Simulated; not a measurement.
# FeRh3: one candidate structure

Where does FeRh3 go from the start given, structure listed in a database for this formula (P6_3/mmc, No. 194)?

Method: DFT r2SCAN, scalar-relativistic, plane waves, PAW.

## (1) The starting structure

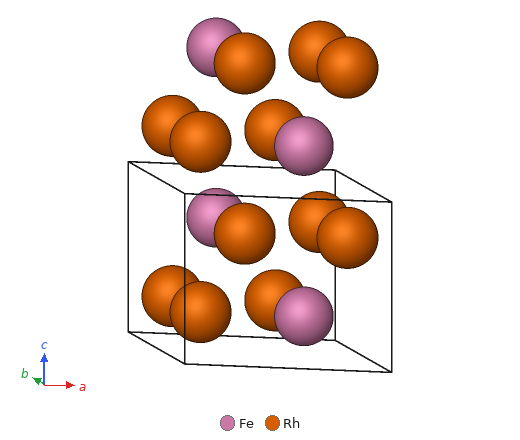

Start, viewed slightly off an axis; iron pink, rhodium orange. 1×1×2 cells are drawn.

Structure file:

```
Fe Rh
1.0
     5.35342    0.00000    0.00000
    -2.67671    4.63620    0.00000
     0.00000    0.00000    4.31372
Fe Rh
2 6
Direct
  0.33333 0.66667 0.75000
  0.66667 0.33333 0.25000
  0.16780 0.33560 0.25000
  0.66440 0.83220 0.25000
  0.16780 0.83220 0.25000
  0.83220 0.66440 0.75000
  0.33560 0.16780 0.75000
  0.83220 0.16780 0.75000
```

## (2) Quick check of gap, pressure and forces

Input file input.yaml:

```yaml
crystal:
  lattice:
    - [5.3534207119, 0.0, 0.0]
    - [-2.676710356, 4.6361983337, 0.0]
    - [0.0, 0.0, 4.31372423]
  atoms:
    - { symbol: Fe, position: [0.33333333, 0.66666667, 0.75], spin: 4.0 }
    - { symbol: Fe, position: [0.66666667, 0.33333333, 0.25], spin: 4.0 }
    - { symbol: Rh, position: [0.16779913, 0.33559826, 0.25] }
    - { symbol: Rh, position: [0.66440174, 0.83220087, 0.25] }
    - { symbol: Rh, position: [0.16779913, 0.83220087, 0.25] }
    - { symbol: Rh, position: [0.83220087, 0.66440174, 0.75] }
    - { symbol: Rh, position: [0.33559826, 0.16779913, 0.75] }
    - { symbol: Rh, position: [0.83220087, 0.16779913, 0.75] }
basis:
  ecutwfc: 500
kpoints:
  mp_grid: { grid: [6, 6, 4] }
hamiltonian:
  xc: r2scan
scf:
  occupations: { method: gaussian, width: 0.1 }
  lower_state_search: "off"
output:
  forces: true
  stress: true
  eigenvalues: true
  populations: true
magnetization:
  spin_polarized: true
```

The run is started by

```console
> dft run input.yaml --threads 4 --pin off --max-ram 10240MiB --backend cpu --events-out ev --progress --plain --runs-dir out
```

Output:

```text
Warning: RAYON_NUM_THREADS=4 ignored (pool sized by the plan → 4); use --threads N
Engine: dft, x86_64-unknown-linux-gnu
Pseudopotentials: kind: paw
Pseudopotential: Fe, paw, valence charge 16, recommended cutoff 500 eV (meta_gga), Fe.paw
Pseudopotential: Rh, paw, valence charge 17, recommended cutoff 500 eV (meta_gga), Rh.paw
Functional definition: r2SCAN
  parameter k0 = 0.174
  parameter k1 = 0.065
  parameter a1 = 4.9479
  exchange = r2scan_x(k0 = k0, k1 = k1, a1 = a1)
  correlation = r2scan_c
Crystal: 8 atoms, lattice volume = 107.065 Å³
Basis set: ecut = 500 eV, 2715 PW (Γ), exchange–correlation on 160×160×128 points (64 copies of the dense FFT grid, shifted against one another)
Bands: 86, of which v1, the nominal top of the filled ones, is band 67 counted from 1 (66 counted from 0)
Symmetry: 24 space group operations
Space group: P63/mmc (ITA 194), of the structure as read, at distance tolerance 4.7e-5 Å
Magnetic group: BNS 194.263 (UNI 1493), of the structure as read, at distance tolerance 4.7e-5 Å
k-points: 21 of 144
Non-local potential: Fe, projectors of the file, l = 0: 3, l = 1: 2, l = 2: 3, l = 3: 1
Non-local potential: Rh, projectors of the file, l = 0: 3, l = 1: 2, l = 2: 2, l = 3: 1
PAW form: soft (Blöchl's): semilocal exchange-correlation on the pseudo side does not see the compensation charge
PAW frozen core: Fe, regenerated for the run's functional (the file was generated under x = pbe(κ = 0.804, μ = 0.2195149727645171), c = pbe(β = 0.06672455060314922))
PAW frozen core: Rh, regenerated for the run's functional (the file was generated under x = pbe(κ = 0.804, μ = 0.2195149727645171), c = pbe(β = 0.06672455060314922))
PAW one-centre angular grid: Fe, 590 points (default); XC on 160 Gauss nodes
PAW one-centre angular grid: Rh, 590 points (default); XC on 160 Gauss nodes
Initial density: superposition of atomic densities (chi_scale 0.1, normalization cell)
Starting moments: Σ|m| = 8 μB on 2 of 8 sites
Initial wavefunctions: pseudopotential atomic-orbital guess
Functional: x = r2scan, c = r2scan; τ floored in thin density (d = 2e-4 eV/Å³)
SCF iter   1: F=-47437.748896 eV  HF=-47467.176275 eV  |F-HF|=2.94e1  |Δ(HF+E_count)|=         —  Δρ=1.22e-1 (↑5.44e-2 ↓1.22e-1)  dr2=3.47e1  dr2_τ=3.17e-1  dr2_m=2.84e0  M=6.012 μB ∫|m|=6.484 μB  β_m=0.30  ethr=3.10e-3  ⟨swp⟩=5.5  Hψ=11723  notcnv=0  defer=39
preconditioner: auto → Kerker (q_TF=auto, 2.832 Å⁻¹)  [metal: Δε(μ)=0.006 eV  Ē_g=8.214 eV  σ=0.100 eV  W_gap=0.03  n_scr=44 (ndim 8)  ℏωp=30.0 eV  f_vac=0.000  D(μ)=10.09/eV (n_scr^D=136)]
spin=Collinear: Kerker preconditioning applied to the charge; magnetization (m = ρ↑ − ρ↓) channel mixes plain (no charge-response kernel on spin).
SCF iter   2: F=-47455.647165 eV  HF=-47464.778232 eV  |F-HF|=9.13e0  |Δ(HF+E_count)|=    2.40e0  Δρ=5.96e-2 (↑4.98e-2 ↓5.96e-2)  dr2=1.07e1  dr2_τ=1.89e-1  dr2_m=3.45e-2  M=8.094 μB ∫|m|=8.423 μB  β_m=0.30  ethr=3.10e-3  ⟨swp⟩=2.8  Hψ=6467  notcnv=0  defer=361  κ⁻¹=1.0e0(r=1)
SCF iter   3: F=-47463.244220 eV  HF=-47463.972864 eV  |F-HF|=7.29e-1  |Δ(HF+E_count)|=   8.05e-1  Δρ=2.78e-2 (↑2.68e-2 ↓2.78e-2)  dr2=1.80e0  dr2_τ=3.91e-2  dr2_m=1.96e-1  M=7.318 μB ∫|m|=7.894 μB  β_m=0.30  ethr=3.10e-3  ⟨swp⟩=2.5  Hψ=5428  notcnv=0  defer=365  κ⁻¹=8.5e-3(r=2)
SCF iter   4: F=-47463.917817 eV  HF=-47463.823766 eV  |F-HF|=9.41e-2  |Δ(HF+E_count)|=   1.49e-1  Δρ=1.34e-2 (↑1.08e-2 ↓1.34e-2)  dr2=1.08e-1  dr2_τ=1.37e-2  dr2_m=7.77e-2  M=7.556 μB ∫|m|=8.093 μB  β_m=0.30  ethr=1.34e-3  ⟨swp⟩=2.7  Hψ=6034  notcnv=0  defer=372  κ⁻¹=1.0e-4(r=3)
SCF iter   5: F=-47463.661615 eV  HF=-47463.954467 eV  |F-HF|=2.93e-1  |Δ(HF+E_count)|=   1.31e-1  Δρ=1.10e-2 (↑1.05e-2 ↓1.10e-2)  dr2=3.87e-1  dr2_τ=3.36e-3  dr2_m=2.76e-2  M=7.852 μB ∫|m|=8.387 μB  β_m=1.20  ethr=8.06e-5  ⟨swp⟩=2.1  Hψ=7094  notcnv=0  defer=375
Mixer restart at iter 5: flushing history
spin-set hold released at iteration 5 (the charge has settled, or the pull on large starting moments outlasts its swing): the magnetisation degrees of freedom join the quasi-Newton model from the next iteration; the mixer history was flushed
SCF iter   6: F=-47463.613972 eV  HF=-47464.008194 eV  |F-HF|=3.94e-1  |Δ(HF+E_count)|=   5.37e-2  Δρ=2.01e-2 (↑4.48e-3 ↓2.01e-2)  dr2=4.97e-1  dr2_τ=6.46e-3  dr2_m=1.09e-1  M=7.536 μB ∫|m|=8.302 μB  β_m=1.20  ethr=8.06e-5  ⟨swp⟩=2.0  Hψ=6425  notcnv=0  defer=378  κ⁻¹=1.0e0(r=1)
SCF iter   7: F=-47463.963263 eV  HF=-47463.992774 eV  |F-HF|=2.95e-2  |Δ(HF+E_count)|=   1.54e-2  Δρ=6.92e-3 (↑2.99e-3 ↓6.92e-3)  dr2=9.03e-2  dr2_τ=1.17e-3  dr2_m=7.13e-3  M=7.701 μB ∫|m|=8.461 μB  β_m=1.20  ethr=8.06e-5  ⟨swp⟩=2.0  Hψ=5926  notcnv=0  defer=378  κ⁻¹=9.6e-3(r=2)
SCF iter   8: F=-47464.024986 eV  HF=-47464.005984 eV  |F-HF|=1.90e-2  |Δ(HF+E_count)|=   1.32e-2  Δρ=3.17e-3 (↑2.37e-3 ↓3.17e-3)  dr2=1.52e-2  dr2_τ=4.30e-4  dr2_m=1.66e-3  M=7.875 μB ∫|m|=8.636 μB  β_m=1.20  ethr=6.74e-5  ⟨swp⟩=1.5  Hψ=3925  notcnv=0  defer=378  κ⁻¹=1.4e-3(r=3)
SCF iter   9: F=-47464.035483 eV  HF=-47464.028945 eV  |F-HF|=6.54e-3  |Δ(HF+E_count)|=   2.30e-2  Δρ=1.33e-3 (↑1.33e-3 ↓1.26e-3)  dr2=3.02e-3  dr2_τ=9.87e-5  dr2_m=3.90e-4  M=8.181 μB ∫|m|=8.948 μB  β_m=1.20  ethr=1.13e-5  ⟨swp⟩=2.0  Hψ=6434  notcnv=0  defer=375  κ⁻¹=2.2e-4(r=4)
SCF iter  10: F=-47464.038810 eV  HF=-47464.035529 eV  |F-HF|=3.28e-3  |Δ(HF+E_count)|=   6.58e-3  Δρ=7.26e-4 (↑7.26e-4 ↓4.50e-4)  dr2=5.98e-4  dr2_τ=2.38e-5  dr2_m=1.07e-4  M=8.298 μB ∫|m|=9.058 μB  β_m=1.20  ethr=2.25e-6  ⟨swp⟩=2.1  Hψ=5372  notcnv=0  defer=375  κ⁻¹=4.6e-5(r=5)
SCF iter  11: F=-47464.039987 eV  HF=-47464.038852 eV  |F-HF|=1.13e-3  |Δ(HF+E_count)|=   3.32e-3  Δρ=5.33e-4 (↑5.33e-4 ↓3.88e-4)  dr2=2.47e-4  dr2_τ=1.37e-5  dr2_m=1.10e-4  M=8.408 μB ∫|m|=9.166 μB  β_m=1.20  ethr=4.46e-7  ⟨swp⟩=2.0  Hψ=5881  notcnv=0  defer=375  κ⁻¹=2.0e-5(r=6)
SCF iter  12: F=-47464.040466 eV  HF=-47464.039969 eV  |F-HF|=4.97e-4  |Δ(HF+E_count)|=   1.12e-3  Δρ=3.38e-4 (↑3.29e-4 ↓3.38e-4)  dr2=1.45e-4  dr2_τ=5.46e-6  dr2_m=4.89e-5  M=8.472 μB ∫|m|=9.231 μB  β_m=1.20  ethr=1.85e-7  ⟨swp⟩=2.5  Hψ=6392  notcnv=0  defer=375  κ⁻¹=6.4e-6(r=7)
SCF iter  13: F=-47464.040743 eV  HF=-47464.040576 eV  |F-HF|=1.67e-4  |Δ(HF+E_count)|=   6.07e-4  Δρ=1.57e-4 (↑1.43e-4 ↓1.57e-4)  dr2=3.92e-5  dr2_τ=6.13e-7  dr2_m=7.91e-6  M=8.527 μB ∫|m|=9.284 μB  β_m=1.20  ethr=1.08e-7  ⟨swp⟩=2.0  Hψ=6150  notcnv=0  defer=375  κ⁻¹=1.2e-6(r=8)
SCF iter  14: F=-47464.040822 eV  HF=-47464.040805 eV  |F-HF|=1.76e-5  |Δ(HF+E_count)|=   2.29e-4  Δρ=1.07e-4 (↑7.19e-5 ↓1.07e-4)  dr2=2.68e-5  dr2_τ=1.69e-7  dr2_m=2.22e-6  M=8.567 μB ∫|m|=9.323 μB  β_m=1.20  ethr=2.92e-8  ⟨swp⟩=2.1  Hψ=6125  notcnv=0  defer=375  κ⁻¹=2.5e-6(r=8)
SCF iter  15: F=-47464.040852 eV  HF=-47464.040847 eV  |F-HF|=5.76e-6  |Δ(HF+E_count)|=   4.19e-5  Δρ=4.36e-5 (↑4.14e-5 ↓4.36e-5)  dr2=2.92e-6  dr2_τ=7.58e-8  dr2_m=2.35e-7  M=8.582 μB ∫|m|=9.338 μB  β_m=1.20  ethr=2.00e-8  ⟨swp⟩=2.2  Hψ=5093  notcnv=0  defer=375  κ⁻¹=6.2e-6(r=8)
SCF iter  16: F=-47464.040856 eV  HF=-47464.040855 eV  |F-HF|=1.17e-6  |Δ(HF+E_count)|=   8.51e-6  Δρ=2.59e-5 (↑1.71e-5 ↓2.59e-5)  dr2=7.36e-7  dr2_τ=1.27e-8  dr2_m=5.97e-8  M=8.589 μB ∫|m|=9.345 μB  β_m=1.20  ethr=2.18e-9  ⟨swp⟩=2.0  Hψ=6059  notcnv=0  defer=375  κ⁻¹=7.7e-6(r=8)
SCF iter  17: F=-47464.040856 eV  HF=-47464.040856 eV  |F-HF|=1.95e-7  |Δ(HF+E_count)|=   1.34e-6  Δρ=2.31e-5 (↑1.16e-5 ↓2.31e-5)  dr2=9.83e-7  dr2_τ=6.75e-9  dr2_m=5.82e-8  M=8.589 μB ∫|m|=9.345 μB  β_m=1.20  ethr=5.50e-10  ⟨swp⟩=2.1  Hψ=5458  notcnv=0  defer=375  κ⁻¹=2.4e-5(r=8)
SCF iter  18: F=-47464.040857 eV  HF=-47464.040857 eV  |F-HF|=7.30e-8  |Δ(HF+E_count)|=   3.96e-7  Δρ=9.08e-6 (↑6.44e-6 ↓9.08e-6)  dr2=1.49e-7  dr2_τ=9.14e-10  dr2_m=6.13e-9  M=8.590 μB ∫|m|=9.346 μB  β_m=1.20  ethr=5.50e-10  ⟨swp⟩=1.9  Hψ=5018  notcnv=0  defer=375  κ⁻¹=2.0e-5(r=8)
SCF iter  19: F=-47464.040857 eV  HF=-47464.040857 eV  |F-HF|=2.10e-8  |Δ(HF+E_count)|=   1.85e-7  Δρ=8.17e-6 (↑3.88e-6 ↓8.17e-6)  dr2=9.20e-8  dr2_τ=9.47e-10  dr2_m=6.79e-9  M=8.591 μB ∫|m|=9.346 μB  ethr=7.46e-11  ⟨swp⟩=9.7  Hψ=13863  notcnv=0
SCF 1 converged in 19 iterations: F = -47464.040857 eV  dr2 = 9.20e-8
this state was not tested for a lower state beside it, because the mixer in use, unlike msr1, does not test its closes by its own steps (another_mixer; see scf.mixing.algorithm and scf.lower_state_search)
SCF converged after 19 iterations
Magnetization: 8.5906 μB (71.2953 up, 62.7047 down)
Absolute magnetization: 9.3478 μB (∫|ρ↑−ρ↓|, with the PAW one-centre terms)
Spin contamination: 0.5341 ħ² per cell (⟨S²⟩ above its minimum at these occupations)
Per-site moments (μB) at R_I (Å): [(3.365279150735756, 1.0919934245347696), (3.365279150735756, 1.0919934245347696), (0.36054920790505957, 1.0919934245347698), (0.36054920790505807, 1.0919934245347696), (0.3605492079050584, 1.0919934245347696), (0.3605492079050595, 1.0919934245347696), (0.3605492079050581, 1.0919934245347696), (0.3605492079050586, 1.0919934245347696)]
Free energy (F): -47464.040857 eV
Harris-Foulkes:  -47464.040857 eV  (|F-HF|=2.10e-8)
Internal energy: -47463.985687 eV  (E = F + TS)
E sigma→0 (E₀):  -47464.013272 eV
Entropy (-TS):   -0.055170 eV (-6.896 meV/atom)
Fermi energy:    21.004008 eV
--- Per-component energies (eV) ---
  E_band       = -1122.489080
  E_kinetic    = 4133.202192
  E_local      = -13729.584218  (includes V_loc(G=0)·N_el)
  E_nonlocal   = 2587.375431
  E_hartree    = 5125.758795
  E_xc         = -1526.077177
  E_vxc        = -2219.687455  (∫ρ·V_xc dr)
  E_paw        = -24387.500680  (= ΣΔE_a)
  E_vpaw       = -2297.320126  (= ΣTr[D̂ρ^β])
  E_aug_tail   = 0.004506  (compensation charges beyond the density's cutoff)
  E_vtau       = 151.990075  (kinetic-family band-sum trace: ∫τ·v_τ [+ j·A + Jᵃ·Aᵃ] dr)
  E_ewald      = -19664.365830
  E_core_change = -2.798706  (= ΣΔE_core)
  E_smearing   = -0.055170  (= −TS)
  E_closure    = 0.000000  (closes the sum)
  Σ components = -47464.040857   (vs F -47464.040857, Δ=0.00e0)
--- Forces (eV/Å), atoms counted from 1 ---
  atom   1  Fe     0.00000000     0.00000000    -0.00000000
  atom   2  Fe    -0.00000000    -0.00000000     0.00000000
  atom   3  Rh     0.00000000    -0.02601859    -0.00000000
  atom   4  Rh     0.02253276     0.01300930     0.00000000
  atom   5  Rh    -0.02253276     0.01300930    -0.00000000
  atom   6  Rh    -0.00000000     0.02601859     0.00000000
  atom   7  Rh    -0.02253276    -0.01300930    -0.00000000
  atom   8  Rh     0.02253276    -0.01300930     0.00000000
  max |Σ_I F_I| component: 2.78e-17 eV/Å
--- Stress (GPa, compression-positive) ---
        2.340032       0.000000       0.000000
        0.000000       2.340032       0.000000
        0.000000       0.000000       2.805892
  P = ⅓ Tr σ = 2.4953 GPa (24.953 kbar)
--- Band table (eV; the first three rows and the last of 42) ---
  k-point 0 ↑: bands = ["-72.4081", "-72.4079", "-59.9503", "-59.8611", "-59.8611", "-59.8558", "-59.8148", "-59.8148", "-37.0868", "-37.0848", "-37.0787", "-37.0787", "-37.0766", "-37.0766", "-27.3666", "-27.3020", "-27.2299", "-27.1391", "-27.1391", "-27.1035", "-27.1035", "-27.0939", "-27.0939", "-26.9414", "-26.8182", "-26.8182", "-26.7380", "-26.7370", "-26.7370", "-26.7329", "-26.7209", "-26.7209", "12.7121", "14.7044", "14.8329", "14.9197", "14.9197", "15.2406", "15.2909", "15.4419", "15.4419", "15.5064", "15.5064", "16.9977", "16.9977", "17.3777", "17.5132", "17.5132", "17.7455", "17.7630", "17.8922", "17.8922", "18.1474", "18.1474", "18.1522", "18.3930", "18.3930", "18.6206", "18.7083", "18.7083", "18.7845", "18.7845", "20.4548", "20.4548", "20.6664", "20.6664", "20.7992", "20.7992", "20.8032", "20.8032", "21.7128", "21.7685", "21.9633", "22.0515", "23.2621", "24.0108", "24.0108", "25.3736", "26.1265", "26.1265", "29.2641", "31.2015", "31.4355", "31.4355", "31.7537", "32.1878"]
  k-point 1 ↑: bands = ["-72.4081", "-72.4079", "-59.9365", "-59.8697", "-59.8543", "-59.8543", "-59.8216", "-59.8216", "-37.0862", "-37.0848", "-37.0785", "-37.0785", "-37.0771", "-37.0771", "-27.3582", "-27.3206", "-27.2279", "-27.2279", "-27.1607", "-27.1607", "-27.1498", "-26.9547", "-26.9547", "-26.9120", "-26.8095", "-26.8095", "-26.8067", "-26.7681", "-26.7382", "-26.7382", "-26.7191", "-26.7191", "13.3388", "14.4340", "14.8512", "14.8512", "14.9743", "14.9905", "15.1379", "15.1379", "16.2741", "16.2741", "16.3012", "16.3650", "16.4194", "16.4194", "17.4360", "17.4798", "17.4798", "17.5337", "17.5337", "17.7822", "17.7822", "17.8967", "18.2299", "18.4868", "18.4868", "19.1752", "19.1752", "19.8189", "20.2672", "20.3406", "20.3406", "20.3477", "20.3477", "20.4064", "20.4064", "20.5127", "20.5127", "21.0621", "21.3112", "21.3112", "21.8443", "22.0145", "22.8321", "23.1231", "23.1231", "24.9878", "25.4396", "25.4396", "30.2030", "30.6379", "30.7886", "30.7886", "30.9821", "30.9821"]
  k-point 2 ↑: bands = ["-72.4080", "-72.4080", "-59.9032", "-59.9032", "-59.8379", "-59.8379", "-59.8379", "-59.8379", "-37.0853", "-37.0853", "-37.0780", "-37.0780", "-37.0780", "-37.0780", "-27.3400", "-27.3400", "-27.2357", "-27.2357", "-27.2357", "-27.2357", "-26.9795", "-26.9795", "-26.8404", "-26.8404", "-26.8349", "-26.8349", "-26.8349", "-26.8349", "-26.7331", "-26.7331", "-26.7331", "-26.7331", "14.4916", "14.4916", "14.8420", "14.8420", "15.0182", "15.0182", "15.0182", "15.0182", "16.0852", "16.0852", "16.1090", "16.1090", "16.1090", "16.1090", "17.4851", "17.4851", "17.4851", "17.4851", "17.5640", "17.5640", "18.2715", "18.2715", "18.2715", "18.2715", "19.4969", "19.4969", "19.5998", "19.5998", "20.1197", "20.1197", "20.1197", "20.1197", "20.4054", "20.4054", "20.4054", "20.4054", "21.0848", "21.0848", "21.0848", "21.0848", "21.9252", "21.9252", "23.5107", "23.5107", "23.5107", "23.5107", "23.7172", "23.7172", "29.8588", "29.8588", "30.3230", "30.3230", "30.3230", "30.3230"]
  k-point 20 ↓: bands = ["-67.3953", "-67.3953", "-59.4597", "-59.4597", "-59.4538", "-59.4538", "-59.4233", "-59.4233", "-32.1193", "-32.1193", "-32.1192", "-32.1192", "-32.0962", "-32.0962", "-26.7716", "-26.7716", "-26.7582", "-26.7582", "-26.7302", "-26.7302", "-26.5786", "-26.5786", "-26.5197", "-26.5197", "-26.4368", "-26.4368", "-26.4209", "-26.4209", "-26.3364", "-26.3364", "-26.3215", "-26.3215", "15.8790", "15.8790", "15.9240", "15.9240", "16.3813", "16.3813", "16.9960", "16.9960", "16.9995", "16.9995", "17.3143", "17.3143", "17.4761", "17.4761", "17.7133", "17.7133", "18.0263", "18.0263", "18.4877", "18.4877", "18.8326", "18.8326", "18.9810", "18.9810", "19.6683", "19.6683", "20.2140", "20.2140", "20.5100", "20.5100", "20.7831", "20.7831", "21.8197", "21.8197", "22.3586", "22.3586", "22.5118", "22.5118", "22.6102", "22.6102", "22.6731", "22.6731", "23.1057", "23.1057", "23.1129", "23.1129", "28.7320", "28.7320", "30.8235", "30.8235", "32.0082", "32.0082", "36.6257", "36.6257"]
--- Löwdin populations: 8 sites ---
  site symbol       q [e]    m [muB]
     0     Fe     15.3000     3.3244
     1     Fe     15.3000     3.3244
     2     Rh     17.0757     0.3520
     3     Rh     17.0757     0.3520
     4     Rh     17.0757     0.3520
     5     Rh     17.0757     0.3520
     6     Rh     17.0757     0.3520
     7     Rh     17.0757     0.3520
  spilling = 0.007059 (of n_electrons = 134.000000)
```

It took 47 s on 4 threads of AMD EPYC 7R43 (Zen 3), shared host; peak memory 1 GiB.

Per atom:

| atom | moment in the atom's sphere (μB) | Löwdin electrons |
| --- | --- | --- |
| Fe1 | 3.37 | 15.30 |
| Fe2 | 3.37 | 15.30 |
| Rh3 | 0.36 | 17.08 |
| Rh4 | 0.36 | 17.08 |
| Rh5 | 0.36 | 17.08 |
| Rh6 | 0.36 | 17.08 |
| Rh7 | 0.36 | 17.08 |
| Rh8 | 0.36 | 17.08 |

The Löwdin counts miss 0.95 of the 134 electrons, which the atomic orbitals do not span, so they are no charges.

The probe gives pressure 2.5 GPa, largest force 0.03 eV/Å, gap on this mesh none (metal). The gap decides the next run's mesh: 12×12×10 points.

(Continued in part 2 of 2.)
